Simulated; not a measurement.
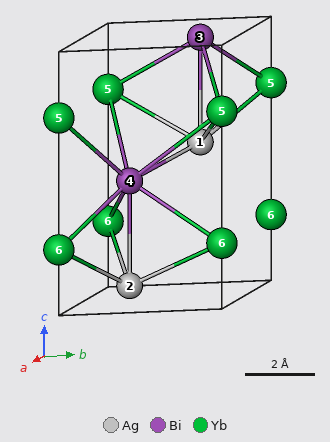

The input geometry (ball-and-stick view of the cell of the calculation, seen slightly off an axis; atoms are numbered from 1 in the order of the input). An atom can appear more than once, as a periodic image.

**Single-point calculation of YbAgBi**

YbAgBi (P6₃mc, 6 atoms in the cell), computed with DFT PBEsol, scalar-relativistic, plane waves, PAW, no spin polarisation.

The structure derives from a Materials Project entry. Figures and captions count atoms from 1; the log counts them from 0 in places.

What the program printed:
```
Engine: dft, aarch64-unknown-linux-gnu
Pseudopotentials: kind: paw
Pseudopotential: Ag, paw, valence charge 19, recommended cutoff 420 eV (normal), Ag.paw
Pseudopotential: Bi, paw, valence charge 15, recommended cutoff 420 eV (normal), Bi.paw
Pseudopotential: Yb, paw, valence charge 24, recommended cutoff 420 eV (normal), Yb.paw
Functional definition: PBEsol
  exchange = pbesol_x
  correlation = pbesol_c
Crystal: 6 atoms, lattice volume = 162.795 Å³
Basis set: ecut = 420 eV, 3141 PW (Γ), exchange–correlation on 72×72×108 points (8 copies of the dense FFT grid, shifted against one another)
Bands: 70, of which v1, the nominal top of the filled ones, is band 58 counted from 1 (57 counted from 0)
Symmetry: 12 space group operations
Space group: P63mc (ITA 186), of the structure as read, at distance tolerance 5.5e-5 Å
k-points: 21 of 144 (time reversal used)
Non-local potential: Ag, projectors of the file, l = 0: 3, l = 1: 2, l = 2: 2, l = 3: 1
Non-local potential: Bi, projectors of the file, l = 0: 2, l = 1: 2, l = 2: 2, l = 3: 2
Non-local potential: Yb, projectors of the file, l = 0: 3, l = 1: 2, l = 2: 2, l = 3: 3
PAW form: soft (Blöchl's): semilocal exchange-correlation on the pseudo side does not see the compensation charge
PAW frozen core: Ag, regenerated for the run's functional, and the local potential with it (the file was generated under x = pbe(κ = 0.804, μ = 0.2195149727645171), c = pbe(β = 0.06672455060314922))
PAW frozen core: Bi, regenerated for the run's functional, and the local potential with it (the file was generated under x = pbe(κ = 0.804, μ = 0.2195149727645171), c = pbe(β = 0.06672455060314922))
PAW frozen core: Yb, regenerated for the run's functional, and the local potential with it (the file was generated under x = pbe(κ = 0.804, μ = 0.2195149727645171), c = pbe(β = 0.06672455060314922))
PAW one-centre angular grid: Ag, 590 points (default); XC on 64 Gauss nodes
PAW one-centre angular grid: Bi, 590 points (default); XC on 64 Gauss nodes
PAW one-centre angular grid: Yb, 590 points (default); XC on 64 Gauss nodes
Initial density: superposition of atomic densities (neutral atoms: chi_scale 0, normalization atom), corrected by the library's trained network
Initial wavefunctions: pseudopotential atomic-orbital guess
Functional: x = pbesol(κ = 0.804, μ = 0.12345679012345678), c = pbesol(β = 0.046)
SCF iter   1: F=—  HF=-66884.592221 eV  |F-HF|=—  |Δ(HF+E_count)|=         —  Δρ=1.07e-2  dr2=2.04e-1  ethr=1.77e-3  ⟨swp⟩=6.8  Hψ=6365  notcnv=0  defer=4
preconditioner: auto → LDOS  [insulator: Δε(μ)=0.205 eV  Ē_g=12.551 eV  σ=0.100 eV  W_gap=0.82  n_scr=42 (ndim 8)  ℏωp=28.5 eV  f_vac=0.017  D(μ)=1.16/eV (n_scr^D=2)  ε∞_Penn≈6.2  β→1.0]
SCF iter   2: F=—  HF=-66885.066898 eV  |F-HF|=—  |Δ(HF+E_count)|=   4.75e-1  Δρ=7.35e-2  dr2=8.36e0  ethr=1.76e-4  ⟨swp⟩=3.2  Hψ=3480  notcnv=0  defer=96
SCF iter   3: F=—  HF=-66884.604916 eV  |F-HF|=—  |Δ(HF+E_count)|=   4.62e-1  Δρ=1.33e-2  dr2=2.39e-1  ethr=1.76e-4  ⟨swp⟩=3.0  Hψ=3362  notcnv=0  defer=49
SCF iter   4: F=—  HF=-66884.561110 eV  |F-HF|=—  |Δ(HF+E_count)|=   4.38e-2  Δρ=5.96e-3  dr2=5.47e-2  ethr=1.76e-4  ⟨swp⟩=2.0  Hψ=2369  notcnv=0  defer=9
automatic band count: iteration 4 solves 69 bands in place of 70: the levels show a gap, and the empty bands left out lie too high to hold charge; the band table lists the bands solved (type scf.n_extra_bands for more)
SCF iter   5: F=—  HF=-66884.557693 eV  |F-HF|=—  |Δ(HF+E_count)|=   3.42e-3  Δρ=4.00e-3  dr2=2.52e-2  ethr=4.72e-5  ⟨swp⟩=1.9  Hψ=1456  notcnv=0  defer=8
automatic band count: iteration 5 solves 68 bands in place of 69: the levels show a gap, and the empty bands left out lie too high to hold charge; the band table lists the bands solved (type scf.n_extra_bands for more)
SCF iter   6: F=—  HF=-66884.555129 eV  |F-HF|=—  |Δ(HF+E_count)|=   2.56e-3  Δρ=1.60e-3  dr2=4.10e-3  ethr=2.17e-5  ⟨swp⟩=1.9  Hψ=1440  notcnv=0  defer=8
SCF iter   7: F=—  HF=-66884.555359 eV  |F-HF|=—  |Δ(HF+E_count)|=   2.30e-4  Δρ=2.12e-3  dr2=7.23e-3  ethr=3.54e-6  ⟨swp⟩=2.0  Hψ=2526  notcnv=0  defer=8
SCF iter   8: F=—  HF=-66884.554777 eV  |F-HF|=—  |Δ(HF+E_count)|=   5.82e-4  Δρ=6.15e-4  dr2=6.21e-4  ethr=3.54e-6  ⟨swp⟩=1.3  Hψ=1385  notcnv=0  defer=8
SCF iter   9: F=—  HF=-66884.554739 eV  |F-HF|=—  |Δ(HF+E_count)|=   3.80e-5  Δρ=2.71e-4  dr2=1.14e-4  ethr=5.35e-7  ⟨swp⟩=1.6  Hψ=1424  notcnv=0  defer=8
SCF iter  10: F=—  HF=-66884.554707 eV  |F-HF|=—  |Δ(HF+E_count)|=   3.26e-5  Δρ=7.73e-5  dr2=9.13e-6  ethr=9.87e-8  ⟨swp⟩=2.0  Hψ=2432  notcnv=0  defer=8
SCF iter  11: F=—  HF=-66884.554698 eV  |F-HF|=—  |Δ(HF+E_count)|=   8.77e-6  Δρ=3.40e-6  dr2=1.15e-8  ethr=8.62e-11  ⟨swp⟩=11.6  Hψ=9978  notcnv=0
SCF iter  12: F=-66884.554698 eV  HF=-66884.554698 eV  |F-HF|=2.12e-9  |Δ(HF+E_count)|=   3.55e-9  Δρ=1.18e-6  dr2=1.63e-9  ethr=9.92e-12  ⟨swp⟩=3.1  Hψ=5158  notcnv=0
SCF 1 converged in 12 iterations: F = -66884.554698 eV  dr2 = 1.63e-9
  greatest PAW one-centre occupation: 1.001 electrons in one spin orbital (limit 2), on the Ag atom at site 1 (counted from 0), in its partial waves of l = 0
```

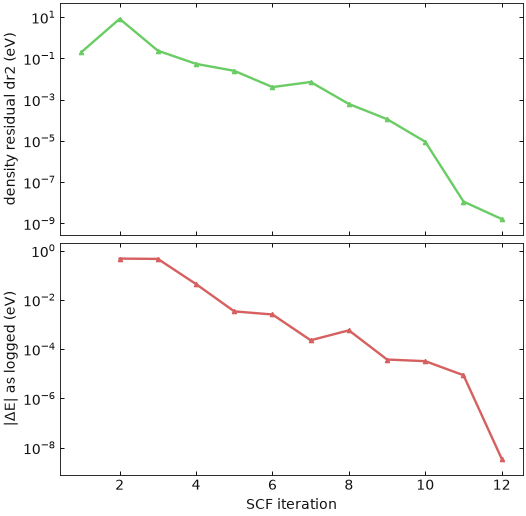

Convergence of the self-consistent field: density residual dr2 and size of the energy change against the SCF iteration. The residual comes down, with one marked jump up, by a factor of about 40, at step 2.

```
SCF converged after 12 iterations
Free energy (F): -66884.554698 eV
Harris-Foulkes:  -66884.554698 eV  (|F-HF|=2.12e-9)
Internal energy: -66884.544539 eV  (E = F + TS)
E sigma→0 (E₀):  -66884.549618 eV
Entropy (-TS):   -0.010159 eV (-1.693 meV/atom)
Fermi energy:    12.920055 eV
--- Per-component energies (eV) ---
  E_band       = -679.704136
  E_kinetic    = 2368.212313
  E_local      = -20617.786781  (includes V_loc(G=0)·N_el)
  E_nonlocal   = 2404.489630
  E_hartree    = 8751.199496
  E_xc         = -989.017648
  E_vxc        = -1159.092104  (∫ρ·V_xc dr)
  E_paw        = -43168.926435  (= ΣΔE_a)
  E_vpaw       = -1177.927333  (= ΣTr[D̂ρ^β])
  E_aug_tail   = -0.000345  (compensation charges beyond the density's cutoff)
  E_ewald      = -15635.798139
  E_core_change = 3.083371  (= ΣΔE_core)
  E_smearing   = -0.010159  (= −TS)
  E_closure    = 0.000000  (closes the sum)
  Σ components = -66884.554698   (vs F -66884.554698, Δ=0.00e0)
--- Forces (eV/Å), atoms counted from 1 ---
  atom   1  Ag     0.00000000     0.00000000     0.00616128
  atom   2  Ag     0.00000000    -0.00000000     0.00616128
  atom   3  Bi     0.00000000     0.00000000     0.04060350
  atom   4  Bi     0.00000000    -0.00000000     0.04060350
  atom   5  Yb    -0.00000000     0.00000000    -0.04676640
  atom   6  Yb    -0.00000000    -0.00000000    -0.04676640
  max |Σ_I F_I| component: 3.24e-6 eV/Å
--- Stress (GPa, compression-positive) ---
       -3.569387      -0.000000      -0.000000
        0.000000      -3.569387       0.000000
       -0.000000       0.000000      -3.862555
  P = ⅓ Tr σ = -3.6671 GPa (-36.671 kbar)
--- Band table (eV; the first three rows and the last of 21) ---
  k-point 0: bands = ["-79.6043", "-79.6043", "-43.1260", "-43.1260", "-43.1260", "-43.1260", "-43.0633", "-43.0632", "-38.7134", "-38.7109", "-11.2126", "-11.1394", "-11.1394", "-11.1282", "-11.1282", "-11.0986", "-9.7420", "-9.7420", "-9.7411", "-9.7411", "-9.7261", "-9.7248", "-9.7248", "-9.7238", "-9.7192", "-9.7192", "1.2047", "1.8483", "7.4200", "7.4200", "7.4520", "7.4520", "7.6529", "7.7844", "7.8732", "7.8732", "7.9816", "7.9816", "8.3320", "11.3800", "11.3800", "11.6535", "12.3169", "12.3169", "12.4132", "12.4572", "12.5975", "12.6031", "12.6031", "12.6334", "12.6353", "12.6353", "12.6560", "12.6560", "12.6586", "12.6606", "13.2062", "13.2363", "13.3185", "13.3185", "13.7959", "14.1771", "14.1771", "14.9925", "14.9925", "16.6411", "16.6411", "17.0951"]
  k-point 1: bands = ["-79.6043", "-79.6043", "-43.1260", "-43.1260", "-43.1260", "-43.1260", "-43.0633", "-43.0632", "-38.7130", "-38.7112", "-11.1961", "-11.1377", "-11.1377", "-11.1298", "-11.1298", "-11.1155", "-9.7415", "-9.7415", "-9.7407", "-9.7407", "-9.7258", "-9.7245", "-9.7245", "-9.7241", "-9.7205", "-9.7205", "1.2893", "1.7428", "7.4256", "7.4256", "7.4482", "7.4482", "7.6184", "7.6220", "7.8857", "7.8857", "7.9620", "7.9620", "8.8544", "10.9438", "11.5276", "11.5276", "12.2291", "12.2291", "12.4957", "12.6011", "12.6026", "12.6088", "12.6088", "12.6435", "12.6435", "12.6488", "12.6539", "12.6539", "12.6588", "12.6603", "13.0211", "13.0211", "13.0275", "13.2067", "14.3215", "14.3215", "14.7756", "15.0857", "15.0857", "16.4721", "16.4721", "16.5638"]
  k-point 2: bands = ["-79.6043", "-79.6043", "-43.1260", "-43.1260", "-43.1260", "-43.1260", "-43.0633", "-43.0633", "-38.7121", "-38.7121", "-11.1561", "-11.1561", "-11.1338", "-11.1338", "-11.1338", "-11.1338", "-9.7407", "-9.7407", "-9.7407", "-9.7407", "-9.7249", "-9.7249", "-9.7229", "-9.7229", "-9.7229", "-9.7229", "1.5058", "1.5058", "7.4378", "7.4378", "7.4378", "7.4378", "7.5663", "7.5663", "7.9203", "7.9203", "7.9203", "7.9203", "9.8414", "9.8414", "11.8992", "11.8992", "11.8992", "11.8992", "12.5770", "12.5770", "12.6246", "12.6246", "12.6246", "12.6246", "12.6278", "12.6278", "12.6596", "12.6596", "12.7341", "12.7341", "12.7341", "12.7341", "13.1489", "13.1489", "14.7100", "14.7100", "14.7100", "14.7100", "16.0201", "16.0201", "16.7949", "16.7949"]
  k-point 20: bands = ["-79.6043", "-79.6043", "-43.1261", "-43.1261", "-43.1261", "-43.1261", "-43.0632", "-43.0632", "-38.7120", "-38.7120", "-11.1578", "-11.1578", "-11.1439", "-11.1439", "-11.1356", "-11.1356", "-9.7445", "-9.7445", "-9.7441", "-9.7441", "-9.7247", "-9.7247", "-9.7220", "-9.7220", "-9.7191", "-9.7191", "1.9124", "1.9124", "7.6123", "7.6123", "7.6563", "7.6563", "7.8226", "7.8226", "7.8343", "7.8343", "8.0766", "8.0766", "8.6143", "8.6143", "9.5451", "9.5451", "11.3226", "11.3226", "12.6011", "12.6011", "12.6127", "12.6127", "12.6212", "12.6212", "12.6364", "12.6364", "12.6447", "12.6447", "12.6578", "12.6578", "12.6682", "12.6682", "14.0708", "14.0708", "15.3495", "15.3495", "15.7087", "15.7087", "16.2274", "16.2274", "16.9048", "16.9048"]
```

The run was set up as follows.

Input:
```yaml
crystal:
  lattice:
    - [4.89435064, 0.0, 0.0]
    - [-2.44717532, 4.23863199, 0.0]
    - [0.0, 0.0, 7.84732128]
  atoms:
    - { symbol: Ag, position: [0.3333333333, 0.6666666667, 0.568854] }
    - { symbol: Ag, position: [0.6666666667, 0.3333333333, 0.068854] }
    - { symbol: Bi, position: [0.3333333333, 0.6666666667, 0.965959] }
    - { symbol: Bi, position: [0.6666666667, 0.3333333333, 0.465959] }
    - { symbol: Yb, position: [0.0, 0.0, 0.749187] }
    - { symbol: Yb, position: [0.0, 0.0, 0.249187] }
basis:
  ecutwfc: 420
kpoints:
  mp_grid: { grid: [6, 6, 4] }
hamiltonian:
  xc: pbesol
scf:
  occupations: { method: gaussian, width: 0.1 }
output:
  forces: true
  stress: true
  eigenvalues: true
```

Launch command:
```bash
dft run input.yaml --threads 8 --pin off --max-ram 14336MiB --backend cpu --events-out ev --progress --plain --runs-dir out
```

Results in brief:

- outcome: converged
- space group (tolerance 0.01 Å): P6₃mc (186)
- electrons treated: 116
- free energy: −66884.5547 eV
- Fermi energy: 12.920 eV
- gap on the k-point mesh: none (metallic)
- pressure: −3.67 GPa
- largest force (length of the vector): 0.047 eV/Å
- hardware: 8 threads of Arm Neoverse V1, 24 GiB of memory available, shared host
- wall time: 5.2 s (CPU time 38 s)
- peak memory: 0.86 GiB

Notes:

Spin–orbit coupling is left out, which matters for Bi.
